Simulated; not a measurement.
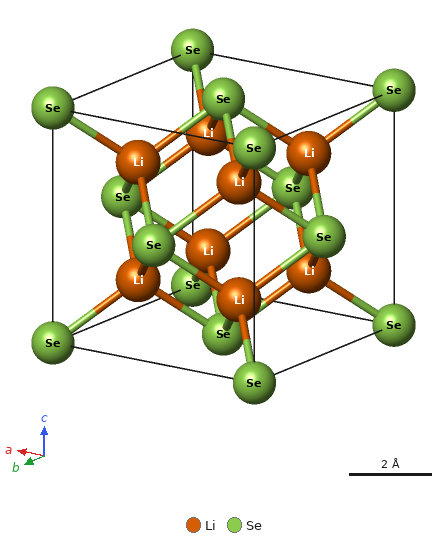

Figure 1. The structure (ball-and-stick view of the cell 4 times as large as that of the calculation, set on its symmetry axes, seen at an oblique angle). Near neighbours in the crystal (not all of them lie inside the picture): Li has 4 Se at 2.61 Å; Se has 8 Li at 2.61 Å.

**Single-point calculation, with input and output: Li2Se**

The run: single-point calculation of Li2Se (Fm-3m, 3 atoms in the cell). Method and program: DFT PBE, scalar-relativistic, plane waves, PAW, no spin polarisation.

The structure derives from an entry of the Crystallography Open Database.

**The input**
```yaml
crystal:
  lattice:
    - [0.0, 3.0124751563, 3.0124751563]
    - [3.0124751563, 0.0, 3.0124751563]
    - [3.0124751563, 3.0124751563, 0.0]
  atoms:
    - { symbol: Li, position: [0.25, 0.25, 0.25] }
    - { symbol: Li, position: [0.75, 0.75, 0.75] }
    - { symbol: Se, position: [0.0, 0.0, 0.0] }
basis:
  ecutwfc: 420
  ecutrho_ratio: 4
kpoints:
  mp_grid: { grid: [10, 10, 10] }
hamiltonian:
  xc: pbe
scf:
  occupations: { method: gaussian, width: 0.05 }
output:
  forces: true
  stress: true
  eigenvalues: true
```

Machine: 8 threads of Intel Xeon @ 2.50GHz (Skylake/Cascade Lake), 32 GiB of memory available, shared host.

Launch command:
```bash
dft run input.yaml --threads 8 --pin off --max-ram 15360MiB --backend cpu --events-out ev --progress --plain --runs-dir out
```

**Log**
```
Engine: dft, x86_64-unknown-linux-gnu
Pseudopotentials: kind: paw
Pseudopotential: Li, paw, valence charge 3, recommended cutoff 420 eV (normal), Li.paw
Pseudopotential: Se, paw, valence charge 16, recommended cutoff 420 eV (normal), Se.paw
Functional definition: PBE
  parameter kappa = 0.804
  parameter beta = 0.06672455060314922
  exchange = pbe_x(kappa = kappa, mu = beta*pi^2/3)
  correlation = pbe_c(beta = beta)
Crystal: 3 atoms, lattice volume = 54.676 Å³
Basis set: ecut = 420 eV, 1067 PW (Γ), exchange–correlation on 60×60×60 points (8 copies of the dense FFT grid, shifted against one another)
Bands: 15, of which v1, the nominal top of the filled ones, is band 11 counted from 1 (10 counted from 0)
Symmetry: 48 space group operations
Space group: Fm-3m (ITA 225), of the structure as read, at distance tolerance 3.8e-5 Å
k-points: 47 of 1000
Non-local potential: Li, projectors of the file, l = 0: 3, l = 1: 2, l = 2: 1
Non-local potential: Se, projectors of the file, l = 0: 2, l = 1: 2, l = 2: 3, l = 3: 1
PAW form: soft (Blöchl's): semilocal exchange-correlation on the pseudo side does not see the compensation charge
PAW one-centre angular grid: Li, 110 points (default); XC on 64 Gauss nodes
PAW one-centre angular grid: Se, 590 points (default); XC on 64 Gauss nodes
Initial density: superposition of atomic densities (neutral atoms: chi_scale 0, normalization atom), corrected by the library's trained network
Initial wavefunctions: pseudopotential atomic-orbital guess
Functional: x = pbe(κ = 0.804, μ = 0.2195149727645171), c = pbe(β = 0.06672455060314922)
SCF iter   1: F=—  HF=-5882.265729 eV  |F-HF|=—  |Δ(HF+E_count)|=         —  Δρ=4.08e-4  dr2=8.29e-5  ethr=1.77e-3  ⟨swp⟩=5.4  Hψ=3181  notcnv=0
preconditioner: auto → none  [insulator: Δε(μ)=2.992 eV  Ē_g=10.339 eV  σ=0.050 eV  W_gap=1.00  n_scr=14 (ndim 8)  ℏωp=14.2 eV  f_vac=0.050  D(μ)=0.00/eV (n_scr^D=0)  ε∞_Penn≈2.9]
SCF iter   2: F=—  HF=-5882.265704 eV  |F-HF|=—  |Δ(HF+E_count)|=   2.59e-5  Δρ=3.44e-4  dr2=1.09e-4  ethr=3.77e-7  ⟨swp⟩=2.0  Hψ=1598  notcnv=0
SCF iter   3: F=—  HF=-5882.265672 eV  |F-HF|=—  |Δ(HF+E_count)|=   3.13e-5  Δρ=1.67e-4  dr2=2.21e-5  ethr=3.77e-7  ⟨swp⟩=2.8  Hψ=1161  notcnv=0
SCF iter   4: F=—  HF=-5882.265678 eV  |F-HF|=—  |Δ(HF+E_count)|=   5.91e-6  Δρ=6.80e-5  dr2=3.84e-6  ethr=1.00e-7  ⟨swp⟩=2.0  Hψ=1222  notcnv=0
SCF iter   5: F=—  HF=-5882.265677 eV  |F-HF|=—  |Δ(HF+E_count)|=   1.32e-6  Δρ=3.07e-5  dr2=7.80e-7  ethr=1.75e-8  ⟨swp⟩=2.2  Hψ=948  notcnv=0
SCF iter   6: F=—  HF=-5882.265677 eV  |F-HF|=—  |Δ(HF+E_count)|=   3.17e-7  Δρ=1.30e-5  dr2=1.44e-7  ethr=3.54e-9  ⟨swp⟩=2.4  Hψ=1024  notcnv=0
SCF iter   7: F=-5882.265677 eV  HF=-5882.265677 eV  |F-HF|=1.42e-8  |Δ(HF+E_count)|=   6.35e-8  Δρ=3.83e-6  dr2=1.24e-8  ethr=4.55e-10  ⟨swp⟩=3.9  Hψ=2189  notcnv=0
SCF 1 converged in 7 iterations: F = -5882.265677 eV  dr2 = 1.24e-8
  greatest PAW one-centre occupation: 1.000 electrons in one spin orbital (limit 2), on the Se atom at site 2 (counted from 0), in its partial waves of l = 2
SCF converged after 7 iterations
Free energy (F): -5882.265677 eV
Harris-Foulkes:  -5882.265677 eV  (|F-HF|=1.42e-8)
Internal energy: -5882.265677 eV  (E = F + TS)
E sigma→0 (E₀):  -5882.265677 eV
Fermi energy:    4.820188 eV
--- Per-component energies (eV) ---
  E_band       = -591.796008
  E_kinetic    = 163.979911
  E_local      = -3029.838308  (includes V_loc(G=0)·N_el)
  E_nonlocal   = -662.854222
  E_hartree    = 1435.149371
  E_xc         = -127.031261
  E_vxc        = -127.651559  (∫ρ·V_xc dr)
  E_paw        = -1953.011052  (= ΣΔE_a)
  E_vpaw       = 194.276888  (= ΣTr[D̂ρ^β])
  E_aug_tail   = -0.000695  (compensation charges beyond the density's cutoff)
  E_ewald      = -1708.659421
  E_smearing   = -0.000000  (= −TS)
  E_closure    = 0.000000  (closes the sum)
  Σ components = -5882.265677   (vs F -5882.265677, Δ=0.00e0)
--- Forces (eV/Å), atoms counted from 1 ---
  atom   1  Li    -0.00000000     0.00000000    -0.00000000
  atom   2  Li    -0.00000000     0.00000000    -0.00000000
  atom   3  Se     0.00000000     0.00000000     0.00000000
  max |Σ_I F_I| component: 2.31e-17 eV/Å
--- Stress (GPa, compression-positive) ---
       -0.306670       0.000000       0.000000
       -0.000000      -0.306670       0.000000
       -0.000000       0.000000      -0.306670
  P = ⅓ Tr σ = -0.3067 GPa (-3.067 kbar)
--- Band table (eV; the first three rows and the last of 47) ---
  k-point 0: bands = ["-42.2556", "-42.2556", "-42.2556", "-42.2516", "-42.2516", "-41.3899", "-41.3670", "-8.0405", "3.3260", "3.3260", "3.3260", "6.6649", "8.9491", "8.9491", "8.9491"]
  k-point 1: bands = ["-42.2557", "-42.2556", "-42.2556", "-42.2516", "-42.2516", "-41.3893", "-41.3674", "-8.0097", "2.8842", "3.2664", "3.2664", "7.0103", "9.1010", "9.1010", "9.1759"]
  k-point 2: bands = ["-42.2559", "-42.2556", "-42.2556", "-42.2516", "-42.2516", "-41.3875", "-41.3687", "-7.9263", "2.0195", "3.1227", "3.1227", "7.5746", "9.4009", "9.4009", "9.8003"]
  k-point 46: bands = ["-42.2564", "-42.2559", "-42.2554", "-42.2516", "-42.2515", "-41.3786", "-41.3758", "-7.5713", "1.3261", "1.5818", "1.6295", "8.0235", "10.2237", "10.6979", "12.0300"]
```

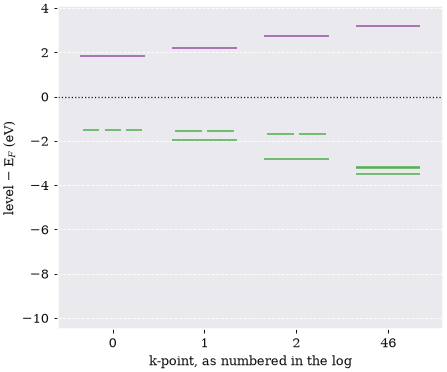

Figure 2. Kohn–Sham levels near the Fermi level (dotted) at the few k-points that the log prints; levels within 0.02 eV of each other stand side by side. Among these points the highest filled and lowest empty levels are 3.34 eV apart; the gap on the full mesh, 2.99 eV, has an edge at a point that isn't printed.

**Key numbers**

```tsv
quantity	value
outcome	converged
space group (tolerance 0.01 Å)	Fm-3m (225)
electrons treated	22
free energy	−5882.2657 eV
Fermi energy	4.820 eV
gap on the k-point mesh	2.99 eV
pressure	−0.31 GPa
largest force (length of the vector)	under 0.001 eV/Å
wall time	0.56 s (CPU time 2.5 s)
peak memory	0.45 GiB
```
